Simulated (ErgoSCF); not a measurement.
# [H2]+ (SMILES [H][H+]) at 6 levels

Aim: a comparison of 6 runs (UHF/3-21G, UHF/4-31G, UB3LYP5/DunningDZ, UBHLYP/DunningTZ, USVWN5/cc-pVDZ, UB3LYP/6-311++G**) of [H2]+. 

The calculation is run with ErgoSCF 3.8.

**What is known from experiment.**

Rovibrational levels of free $\mathrm{H_2^+}$ near dissociation

Q: What was measured, and how?
A: Level positions of the gas-phase cation were measured by pulsed-field-ionization zero-kinetic-energy photoelectron spectroscopy of $\mathrm{H_2}$ in a supersonic beam [1, 2]. Three-photon excitation through intermediate states stretched the molecule stepwise and selected its para or ortho form [2].

Q: How are some of the levels near threshold spaced?
A: In the ground state $X^+\,{}^2\Sigma_g^+$, labelled $(v,N)$, para $(18,2)$ lies $4.349 \pm 0.027\ \mathrm{cm^{-1}}$ above $(17,6)$ [1]. Ortho $(18,1)$ and $(16,9)$ lie $14.56 \pm 0.04$ and $6.39 \pm 0.06\ \mathrm{cm^{-1}}$ below $(18,3)$ [1]. Uncertainties are one standard deviation [1].

Q: Were quasi-bound levels seen?
A: Yes. $(18,4)$ lies $20.41 \pm 0.04\ \mathrm{cm^{-1}}$ above $(17,6)$, and $(17,7)$ lies $17.11 \pm 0.06\ \mathrm{cm^{-1}}$ above $(18,3)$ [1].

Q: How strongly are the bound levels held?
A: Relative to $\mathrm{H^+ + H}(1s)$, the rotationless levels $v=15$, 16, 17 and 18 are bound by $848.74 \pm 0.03$, $431.880 \pm 0.027$, $155.59 \pm 0.03$ and $24.03 \pm 0.11\ \mathrm{cm^{-1}}$ [2]. Much deeper, $(2,1)$ is bound by $17072.15 \pm 0.05\ \mathrm{cm^{-1}}$ [2]. The excited state $A^+\,{}^2\Sigma_u^+$ is only just bound, by $3.42 \pm 0.03\ \mathrm{cm^{-1}}$ in $(0,0)$ and $2.49 \pm 0.04\ \mathrm{cm^{-1}}$ in $(0,1)$ [2].

Q: What should a calculation be compared with?
A: The intervals are the cleaner test, because the near-threshold binding energies rest on a calculated binding energy for the reference level. The rotationless spacings from $v=15$ to 18 are $416.86$, $276.29$ and $131.56\ \mathrm{cm^{-1}}$, from differences of the values in [2]. They call for computed rovibrational levels, not a well depth or harmonic frequency, and at this precision adiabatic and nonadiabatic corrections matter.

Sources

[1] "Observation and calculation of the quasi-bound rovibrational levels of the electronic ground state of H$_2^+$" (2017, arXiv:1701.03603)
[2] "Structure and dynamics of H$_2^+$ near the dissociation threshold: a combined experimental and computational investigation" (2016, arXiv:1606.05322)

The runs below aren't set against these values.

**1. The structure to begin with**

[H2]+ has 2 atoms, charge +1, and is taken as a doublet. SMILES: `[H][H+]`. The shape is that of a GFN2-xTB optimisation.

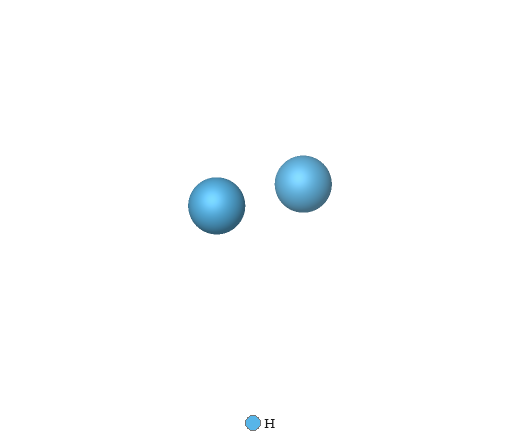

The structure, seen from a chosen angle (hydrogen blue).

**2. A single-point energy at UHF/3-21G (run 1)**

ergo.in

```
set_nthreads(1)
scf.max_number_of_iterations = 120
scf.use_diagonalization = 1
tmpdir = "."
spin_polarization = 1
charge = 1
basis = "3-21G"
scf.output_mulliken_pop = 1
molecule_inline Angstrom
H      0.000000     0.000000     0.000000
H      0.000000     0.000000     1.026910
EOF
run "HF"
```

The basis set 3-21G is read from a file made from the Basis Set Exchange's data (not shown).

Run with:

```sh
ergo ergo.in
```

Standard output:

```text
INMA ERGO version 3.8
INMA reading input from file ergo.in
INMA  max_number_of_iterations := 120
INMA  use_diagonalization := 1
INMA  spin_polarization := 1
INMA  charge := 1
INMA  basis := 3-21G
INMA Basis really set to 3-21G
INMA  output_mulliken_pop := 1
INMA H (charge=1.0) 0.000000 0.000000 0.000000
INMA H (charge=1.0) 0.000000 0.000000 1.940579
INMA running HF
INMA Running HF
INSC SCF_general constructor, number of basis functions: 4
INSC Min internuclear distance:      1.94058 a.u.  =      1.02691 Angstrom
INSC Max internuclear distance:      1.94058 a.u.  =      1.02691 Angstrom
INSC Euclidean norm of overlap matrix =          2.49086172029  (acc 1.49e-08)
INSC Euclidean norm of invCholFactor after truncation =          2.42524445002
INSC Beginning of SCF cycle 1
INSC nuclearEnergy, energy_2el, energy = 0.515310, 0.116661, -0.148204
INSC Energy   1 =         -0.14820365719
INSC maxabs FDS-SDF (alpha) is   0.0361
INSC maxabs FDS-SDF (beta ) is        0
INDE E_HOMO =         -0.93386621123
INDE E_LUMO =         -0.35743942040
INSC <S2>_exact =   0.750, <S2> =          0.75000000000
INSC Beginning of SCF cycle 2
INSC nuclearEnergy, energy_2el, energy = 0.515310, -0.000000, -0.582551
INSC Energy   2 =         -0.58255074232
INSC maxabs FDS-SDF (alpha) is   0.0122
INSC maxabs FDS-SDF (beta ) is        0
INSC using DIIS to get combined Fock matrix, number of iters used for DIIS:  2
INDE E_HOMO =         -1.15659063248
INDE E_LUMO =         -0.26179814611
INSC <S2>_exact =   0.750, <S2> =          0.75000000000
INSC Beginning of SCF cycle 3
INSC nuclearEnergy, energy_2el, energy = 0.515310, -0.000000, -0.583028
INSC Energy   3 =         -0.58302836126  ( diff     -0.000477618945756 )
INSC maxabs FDS-SDF (alpha) is 0.000465
INSC maxabs FDS-SDF (beta ) is        0
INSC using DIIS to get combined Fock matrix, number of iters used for DIIS:  3
INDE E_HOMO =         -1.09834562914
INDE E_LUMO =         -0.28382997357
INSC <S2>_exact =   0.750, <S2> =          0.75000000000
INSC Beginning of SCF cycle 4
INSC nuclearEnergy, energy_2el, energy = 0.515310, -0.000000, -0.583029
INSC Energy   4 =         -0.58302905936  ( diff     -0.000000698098742 )
INSC maxabs FDS-SDF (alpha) is 2.18e-16
INSC maxabs FDS-SDF (beta ) is        0
RESC CONVERGED after   4 iterations.
RESC FINAL ENERGY:         -0.58302905936
RESC FINAL <S2> =          0.75000000000
TISC Main SCF loop took      0.00 usr cpu s       0.01 sys cpu s       0.01 wall s
INSC SCF: dipole_moment_x [atomic units] =       0.00000000
INSC SCF: dipole_moment_y [atomic units] =       0.00000000
INSC SCF: dipole_moment_z [atomic units] =       0.97028933
INSC Sum of Mulliken charges (electrons):       1.0000000
INSC Mulliken charge of atom 0 =       0.5000000
INSC Mulliken charge of atom 1 =       0.5000000
INSC Sum of Mulliken atomic charges:       1.0000000
INSC Mulliken spin density of atom 0 =       0.5000000
INSC Mulliken spin density of atom 1 =       0.5000000
INSC Sum of Mulliken atomic spin densities:       1.0000000
```

Wall time 0.36 s (1 thread of Arm Neoverse V1, shared host); peak memory 0.26 GiB.

**3. The energy at UHF/4-31G (run 2)**

input.xyz

```xyz
2
H2
H      0.000000     0.000000     0.000000
H      0.000000     0.000000     1.026910
```

Run with:

```sh
ergo -m input.xyz -e 'set_nthreads("env")' -e 'basis = "4-31G"' -e 'scf.output_mulliken_pop = 1' -e 'charge = 1' -e 'tmpdir = "."' -e 'spin_polarization = 1' -e 'scf.max_number_of_iterations = 100' -e 'run "HF"'
```

Standard output:

```text
INMA ERGO version 3.8
INMA  basis := 4-31G
INMA Basis really set to 4-31G
INMA  output_mulliken_pop := 1
INMA  charge := 1
INMA  spin_polarization := 1
INMA  max_number_of_iterations := 100
INMA running HF
INMA Running HF
INSC SCF_general constructor, number of basis functions: 4
INSC Min internuclear distance:      1.94058 a.u.  =      1.02691 Angstrom
INSC Max internuclear distance:      1.94058 a.u.  =      1.02691 Angstrom
INSC Euclidean norm of overlap matrix =          2.57615278287  (acc 1.49e-08)
INSC Euclidean norm of invCholFactor after truncation =          2.55121770676
INSC Beginning of SCF cycle 1
INSC nuclearEnergy, energy_2el, energy = 0.515310, 0.108128, -0.189110
INSC Energy   1 =         -0.18910993276
INSC maxabs FDS-SDF (alpha) is   0.0474
INSC maxabs FDS-SDF (beta ) is        0
INDE PURIFICATION CONVERGED after 8 iterations
INDE E(LUMO) - E(HOMO) >=          0.58413787978 =         15.89520154367 eV
INDE E(LUMO) - E(HOMO) <=          0.63042265632 =         17.15467448123 eV
INSC <S2>_exact =   0.750, <S2> =          0.75000000000
INSC Beginning of SCF cycle 2
INSC nuclearEnergy, energy_2el, energy = 0.515310, 0.000000, -0.582997
INSC Energy   2 =         -0.58299655359
INSC maxabs FDS-SDF (alpha) is   0.0174
INSC maxabs FDS-SDF (beta ) is        0
INSC using DIIS to get combined Fock matrix, number of iters used for DIIS:  2
INDE PURIFICATION CONVERGED after 13 iterations
INDE E(LUMO) - E(HOMO) >=          0.87969189921 =         23.93763616136 eV
INDE E(LUMO) - E(HOMO) <=          0.88073965086 =         23.96614693618 eV
INSC <S2>_exact =   0.750, <S2> =          0.75000000000
INSC Beginning of SCF cycle 3
INSC nuclearEnergy, energy_2el, energy = 0.515310, 0.000000, -0.584031
INSC Energy   3 =         -0.58403091135  ( diff     -0.001034357763658 )
INSC maxabs FDS-SDF (alpha) is  0.00236
INSC maxabs FDS-SDF (beta ) is        0
INSC using DIIS to get combined Fock matrix, number of iters used for DIIS:  3
INDE PURIFICATION CONVERGED after 11 iterations
INDE E(LUMO) - E(HOMO) >=          0.77864135464 =         21.18791074952 eV
INDE E(LUMO) - E(HOMO) <=          0.81419104155 =         22.15526701552 eV
INSC <S2>_exact =   0.750, <S2> =          0.75000000000
INSC Beginning of SCF cycle 4
INSC nuclearEnergy, energy_2el, energy = 0.515310, -0.000000, -0.584050
INSC Energy   4 =         -0.58405026672  ( diff     -0.000019355369846 )
INSC maxabs FDS-SDF (alpha) is 9.62e-16
INSC maxabs FDS-SDF (beta ) is        0
RESC CONVERGED after   4 iterations.
RESC FINAL ENERGY:         -0.58405026672
RESC FINAL <S2> =          0.75000000000
TISC Main SCF loop took      0.01 usr cpu s       0.02 sys cpu s       0.03 wall s
INSC SCF: dipole_moment_x [atomic units] =       0.00000000
INSC SCF: dipole_moment_y [atomic units] =       0.00000000
INSC SCF: dipole_moment_z [atomic units] =       0.97028933
INSC Sum of Mulliken charges (electrons):       1.0000000
INSC Mulliken charge of atom 0 =       0.5000000
INSC Mulliken charge of atom 1 =       0.5000000
INSC Sum of Mulliken atomic charges:       1.0000000
INSC Mulliken spin density of atom 0 =       0.5000000
INSC Mulliken spin density of atom 1 =       0.5000000
INSC Sum of Mulliken atomic spin densities:       1.0000000
```

Wall time 0.36 s (1 thread of Arm Neoverse V1, shared host); peak memory 0.26 GiB.

Runs 3 to 5 aren't shown in full; the table further down has their settings and results.

**4. A single-point energy at UB3LYP/6-311++G(d,p) (run 6)**

ergo.in

```
set_nthreads(1)
molecule_inline Angstrom
H        0.000000       0.000000       0.000000
H        0.000000       0.000000       1.026910
EOF
spin_polarization = 1
basis = "6-311++Gss"
charge = 1
scf.max_number_of_iterations = 100
scf.use_diagonalization = 1
tmpdir = "."
XC.type = "LMG"
scf.output_mulliken_pop = 1
run "B3LYP-G"
```

Run with:

```sh
ergo ergo.in
```

Standard output:

```text
[...]
INDF Weighted mixed functional:
[...]
INSC Energy   1 =          0.36405923107
[...]
INDE E_LUMO =         -0.41661352337
[...]
INSC Energy   5 =         -0.60840090299  ( diff     -0.000000000178782 )
[...]
RESC CONVERGED after   5 iterations.
RESC FINAL ENERGY:         -0.60840090299
RESC FINAL <S2> =          0.75000000000
[...]
INSC SCF: dipole_moment_x [atomic units] =      -0.00000000
INSC SCF: dipole_moment_y [atomic units] =      -0.00000000
INSC SCF: dipole_moment_z [atomic units] =       0.97028933
[...]
```

Wall time 0.44 s (1 thread of Arm Neoverse V1, shared host); peak memory 0.26 GiB.

**5. The series**

| run | level | solver | SCF iteration cap | integration grid | energy (Eh) | ⟨S²⟩ | wall time |
| --- | --- | --- | --- | --- | --- | --- | --- |
| 1 | UHF/3-21G | diagonalisation | 120 | – | -0.583029 | 0.750 | 0.36 s |
| 2 | UHF/4-31G | purification | 100 | – | -0.584050 | 0.750 | 0.36 s |
| 3 | UB3LYP5/DunningDZ | diagonalisation | 150 | Turbo | -0.595256 | 0.750 | 0.38 s |
| 4 | UBHLYP/DunningTZ (Cartesian functions) | purification | 100 | GC2 | -0.594304 | 0.750 | 0.42 s |
| 5 | USVWN5/cc-pVDZ | diagonalisation | 120 | Turbo | -0.580819 | 0.750 | 0.44 s |
| 6 | UB3LYP/6-311++G** | diagonalisation | 100 | LMG | -0.608401 | 0.750 | 0.44 s |

**6. What came out**

| quantity | value |
| --- | --- |
| run 6: total energy | -0.60840 Eh |
| run 6: ⟨S²⟩ | 0.750 |

**Reading.** Totals of different functionals can't be ranked against each other. All runs together took 2.4 s, the longest 0.44 s.
